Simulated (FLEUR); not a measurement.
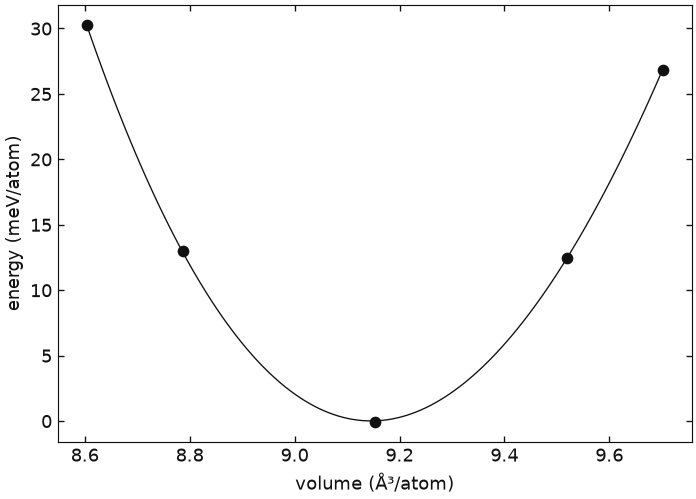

The picture above shows the energy against volume for C, space group C2/m (No. 12).

Cell as given: a = 2.456 Å, b = 2.456 Å, c = 3.765 Å, α = 108.50°, β = 108.50°, γ = 60.00°; 2 atoms.

How it was computed, with FLEUR MaX-R8.1 (later development tree): all-electron LAPW DFT, no spin polarisation; energies at scaled volumes of the given cell, shape and fractions fixed, counted from the fit's minimum, third-order Birch-Murnaghan fit. Level: r2SCAN.

k mesh 13×13×8; occupations Fermi–Dirac; smearing width 0.05 eV; potentials all electron; program settings basis FLAPW, kmax 6 1/bohr.

> Give the fitted equation-of-state parameters.

A third-order Birch–Murnaghan fit gives V0 = 9.15 Å³/atom, B0 = 277 GPa and B′ = 3.2.

Limits of the calculation: shape and atomic fractions are frozen while scaling, which makes layered, chain and framework solids too stiff.

The computed values:

| volume (Å³/atom) | energy (meV/atom) |
| --- | --- |
| 8.6036 | 30.29 |
| 8.7866 | 12.99 |
| 9.1527 | −0.07 |
| 9.5188 | 12.46 |
| 9.7019 | 26.80 |
